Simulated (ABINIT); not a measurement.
# G0W0 calculation of TaCuN2 (part 1 of 4)

TaCuN2 (4 atoms in the cell), computed with Kohn-Sham DFT of a periodic cell, PBEsol, PseudoDojo NC SR PBEsol v0.4.1 standard, G0W0, no spin polarisation (ABINIT 10.8.3).

The structure derives from an entry of the Crystallography Open Database.

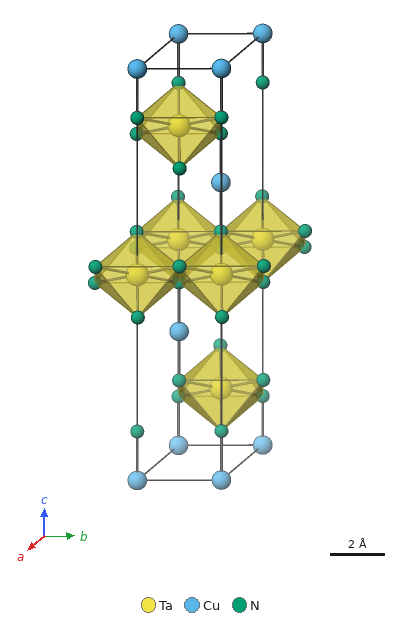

The input geometry (polyhedral view of the cell 3 times as large as that of the calculation, set on its symmetry axes, seen at an oblique angle; polyhedra are completed across the faces of the cell). An atom can appear more than once, as a periodic image.

Input file
```
# Datasets
ndtset 4

# Pseudopotentials
pp_dirpath "./"
pseudos "Ta.upf, Cu.upf, N.upf"

# Structure
acell 6.088124433 6.088124433 6.088124433 Angstrom
rprim
     0.2575505835     0.1486968987     0.9547549053
    -0.2575505835     0.1486968987     0.9547549053
     0.0000000000    -0.2973937974     0.9547549053
ntypat 3
znucl 73 29 7
natom 4
typat 1 2 3 3
xred
            1/2            1/2            1/2
            0.0            0.0            0.0
   0.8810000000   0.8810000000   0.8810000000
   0.1190000000   0.1190000000   0.1190000000

# Plane-wave basis
ecut 46.0

# k points
kptopt 1
ngkpt 3 3 3
nshiftk 1
shiftk 0.0 0.0 0.0
istwfk *1

# Exchange and correlation
ixc -116133

# Bands and occupations
occopt 1

# SCF cycle
nstep 80
diemac 6.0

# Output
iomode 3
prteig 0
prtebands 0

# Dataset 1: ground state
nband1 21
tolvrs1 1.0e-12
prtden1 1
prtwf1 0

# Dataset 2: empty bands at fixed density
iscf2 -2
getden2 1
nband2 252
nbdbuf2 22
tolwfr2 1.0e-12
nstep2 120
prtden2 0

# Dataset 3: screening
optdriver3 3
getwfk3 2
nband3 230
ecuteps3 8.5
ecutwfn3 28.0
inclvkb3 2
ppmodel3 1
gwcomp3 1
gwencomp3 2.0

# Dataset 4: self-energy
optdriver4 4
getwfk4 2
nband4 230
ecuteps4 8.5
ecutsigx4 46.0
ecutwfn4 46.0
symsigma4 1
getscr4 3
ppmodel4 1
gw_qprange4 0
gwcomp4 1
gwencomp4 2.0
```

Launch command:
```bash
mpirun --bind-to none -np 4 abinit run.abi > log 2>&1
```

Output
```
.Version 10.8.3 of ABINIT
 DATASET    1 : space group R-3 m (#166); Bravais hR (rhombohedral)
================================================================================
 Values of the parameters that define the memory need for DATASET  1.
     intxc =       0    ionmov =       0      iscf =       7    lmnmax =       8
     lnmax =       8     mgfft =      72  mpssoang =       4    mqgrid =    3001
     natom =       4  nloc_mem =       1    nspden =       1   nspinor =       1
    nsppol =       1      nsym =      12    n1xccc =    2501    ntypat =       3
    occopt =       1   xclevel =       2
       mpw =        5013          nfft =      373248          nkpt =           6
================================================================================
================================================================================

 DATASET    2 : space group R-3 m (#166); Bravais hR (rhombohedral)
================================================================================
 Values of the parameters that define the memory need for DATASET  2.
     intxc =       0    ionmov =       0      iscf =      -2    lmnmax =       8
     lnmax =       8     mgfft =      72  mpssoang =       4    mqgrid =    3001
     natom =       4  nloc_mem =       1    nspden =       1   nspinor =       1
    nsppol =       1      nsym =      12    n1xccc =    2501    ntypat =       3
    occopt =       1   xclevel =       2
       mpw =        5013          nfft =      373248          nkpt =           6
================================================================================
================================================================================

 DATASET    3 : space group R-3 m (#166); Bravais hR (rhombohedral)
================================================================================
 Values of the parameters that define the memory need for DATASET  3.
     intxc =       0    ionmov =       0      iscf =       7    lmnmax =       8
     lnmax =       8     mgfft =      60  mpssoang =       4    mqgrid =    3001
     natom =       4  nloc_mem =       1    nspden =       1   nspinor =       1
    nsppol =       1      nsym =      12    n1xccc =    2501    ntypat =       3
    occopt =       1   xclevel =       2
       mpw =        2377          nfft =      216000          nkpt =           6
================================================================================
================================================================================

 DATASET    4 : space group R-3 m (#166); Bravais hR (rhombohedral)
================================================================================
 Values of the parameters that define the memory need for DATASET  4.
     intxc =       0    ionmov =       0      iscf =       7    lmnmax =       8
     lnmax =       8     mgfft =      72  mpssoang =       4    mqgrid =    3001
     natom =       4  nloc_mem =       1    nspden =       1   nspinor =       1
    nsppol =       1      nsym =      12    n1xccc =    2501    ntypat =       3
    occopt =       1   xclevel =       2
       mpw =        5013          nfft =      373248          nkpt =           6
================================================================================
================================================================================

--------------------------------------------------------------------------------
------------- Echo of variables that govern the present computation ------------
--------------------------------------------------------------------------------
 -outvars: echo values of preprocessed input variables --------
            acell      1.1504887799E+01  1.1504887799E+01  1.1504887799E+01 Bohr
              amu      1.80947900E+02  6.35460000E+01  1.40067400E+01
           diemac      6.00000000E+00
             ecut1     4.60000000E+01 Hartree
             ecut2     4.60000000E+01 Hartree
             ecut3     2.80000000E+01 Hartree
             ecut4     4.60000000E+01 Hartree
          ecuteps1     0.00000000E+00 Hartree
          ecuteps2     0.00000000E+00 Hartree
          ecuteps3     8.50000000E+00 Hartree
          ecuteps4     8.50000000E+00 Hartree
         ecutsigx1     0.00000000E+00 Hartree
         ecutsigx2     0.00000000E+00 Hartree
         ecutsigx3     0.00000000E+00 Hartree
         ecutsigx4     4.60000000E+01 Hartree
          ecutwfn1     0.00000000E+00 Hartree
          ecutwfn2     0.00000000E+00 Hartree
          ecutwfn3     2.80000000E+01 Hartree
          ecutwfn4     4.60000000E+01 Hartree
           getden1          0
           getden2          1
           getden3          0
           getden4          0
           getscr1          0
           getscr2          0
           getscr3          0
           getscr4          3
           getwfk1          0
           getwfk2          0
           getwfk3          2
           getwfk4          2
           gwcomp1          0
           gwcomp2          0
           gwcomp3          1
           gwcomp4          1
             iscf1          7
             iscf2         -2
             iscf3          7
             iscf4          7
              ixc     -116133
           jdtset        1    2    3    4
         kptrlatt        3    0    0      0    3    0      0    0    3
          kptrlen      1.77785434E+01
            natom           4
            nband1         21
            nband2        252
            nband3        230
            nband4        230
           nbdbuf1          0
           nbdbuf2         22
           nbdbuf3          0
           nbdbuf4          0
           ndtset           4
            ngfft1         72      72      72
            ngfft2         72      72      72
            ngfft3         60      60      60
            ngfft4         72      72      72
             nkpt           6
           npweps1          0
           npweps2          0
           npweps3        399
           npweps4        399
          npwsigx1          0
          npwsigx2          0
          npwsigx3          0
          npwsigx4       4959
            nstep1         80
            nstep2        120
            nstep3         80
            nstep4         80
             nsym          12
           ntypat           3
        optdriver1          0
        optdriver2          0
        optdriver3          3
        optdriver4          4
           prtden1          1
           prtden2          0
           prtden3          1
           prtden4          1
        prtebands           0
           prteig           0
            prtwf1          0
            prtwf2          1
            prtwf3          1
            prtwf4          1
            rprim      2.5755058350E-01  1.4869689870E-01  9.5475490530E-01
                      -2.5755058350E-01  1.4869689870E-01  9.5475490530E-01
                       0.0000000000E+00 -2.9739379740E-01  9.5475490530E-01
          spgroup         166
           tolvrs1     1.00000000E-12
           tolvrs2     0.00000000E+00
           tolvrs3     0.00000000E+00
           tolvrs4     0.00000000E+00
           tolwfr1     0.00000000E+00
           tolwfr2     1.00000000E-12
           tolwfr3     0.00000000E+00
           tolwfr4     0.00000000E+00
            typat      1  2  3  3
           xangst      0.0000000000E+00  0.0000000000E+00  8.7189999997E+00
                       0.0000000000E+00  0.0000000000E+00  0.0000000000E+00
                       5.4651354766E-17 -8.0854230033E-17  1.5362878000E+01
                       4.0991175597E-18 -7.2714784545E-18  2.0751219999E+00
            xcart      0.0000000000E+00  0.0000000000E+00  1.6476522091E+01
                       0.0000000000E+00  0.0000000000E+00  0.0000000000E+00
                       1.0327609292E-16 -1.5279235088E-16  2.9031631925E+01
                       7.7462095457E-18 -1.3741102809E-17  3.9214122577E+00
             xred      5.0000000000E-01  5.0000000000E-01  5.0000000000E-01
                       0.0000000000E+00  0.0000000000E+00  0.0000000000E+00
                       8.8100000000E-01  8.8100000000E-01  8.8100000000E-01
                       1.1900000000E-01  1.1900000000E-01  1.1900000000E-01
            znucl       73.00000   29.00000    7.00000

================================================================================

 chkinp: Checking input parameters for consistency, jdtset=   1.

 chkinp: Checking input parameters for consistency, jdtset=   2.

 chkinp: Checking input parameters for consistency, jdtset=   3.

 chkinp: Checking input parameters for consistency, jdtset=   4.

================================================================================
== DATASET  1 ==================================================================

--- !DatasetInfo
iteration_state: {dtset: 1, }
dimensions: {natom: 4, nkpt: 6, mband: 21, nsppol: 1, nspinor: 1, nspden: 1, mpw: 5013, }
cutoff_energies: {ecut:  46.0, pawecutdg:  -1.0, }
electrons: {nelect:   4.20000000E+01, charge:   0.00000000E+00, occopt:   1.00000000E+00, tsmear:   1.00000000E-02, }
meta: {optdriver: 0, ionmov: 0, optcell: 0, iscf: 7, paral_kgb: 0, }
...

 Real(R)+Recip(G) space primitive vectors, cartesian coordinates (Bohr,Bohr^-1):
 R(1)=  2.9630906  1.7107411 10.9843481  G(1)=  0.1687427  0.0974237  0.0303462
 R(2)= -2.9630906  1.7107411 10.9843481  G(2)= -0.1687427  0.0974237  0.0303462
 R(3)=  0.0000000 -3.4214823 10.9843481  G(3)=  0.0000000 -0.1948473  0.0303462
 Unit cell volume ucvol=  3.3408329E+02 bohr^3
 Angles (23,13,12)=  2.98495439E+01  2.98495439E+01  2.98495439E+01 degrees

 getcut: wavevector=  0.0000  0.0000  0.0000  ngfft=  72  72  72
         ecut(hartree)=     46.000   => boxcut(ratio)=   2.04999

--- Pseudopotential description ------------------------------------------------
- pspini: atom type   1  psp file is ./Ta.upf
  73.00000  13.00000  180301                  znucl, zion, pspdat
12 -116133 3 -1 1432                          pspcod,pspxc,lmax,lloc,mmax
     nproj     2     2     2     2

- pspini: atom type   2  psp file is ./Cu.upf
  29.00000  19.00000  180301                  znucl, zion, pspdat
12 -116133 2 -1 1492                          pspcod,pspxc,lmax,lloc,mmax
     nproj     2     2     2     0

- pspini: atom type   3  psp file is ./N.upf
   7.00000   5.00000  180301                  znucl, zion, pspdat
12 -116133 1 -1 1058                          pspcod,pspxc,lmax,lloc,mmax
     nproj     2     2     0     0

   2.26266049E+03                                ecore*ucvol(ha*bohr**3)
--------------------------------------------------------------------------------

================================================================================

--- !BeginCycle
iteration_state: {dtset: 1, }
solver: {iscf: 7, nstep: 80, nline: 4, wfoptalg: 0, }
tolerances: {tolvrs: 1.00E-12, }
...
```

The ABINIT run behind this (4 atoms in its input) took 9.2 min of wall time on 4 MPI ranks of Arm Neoverse V1. The host was shared with other jobs, which can slow a run.
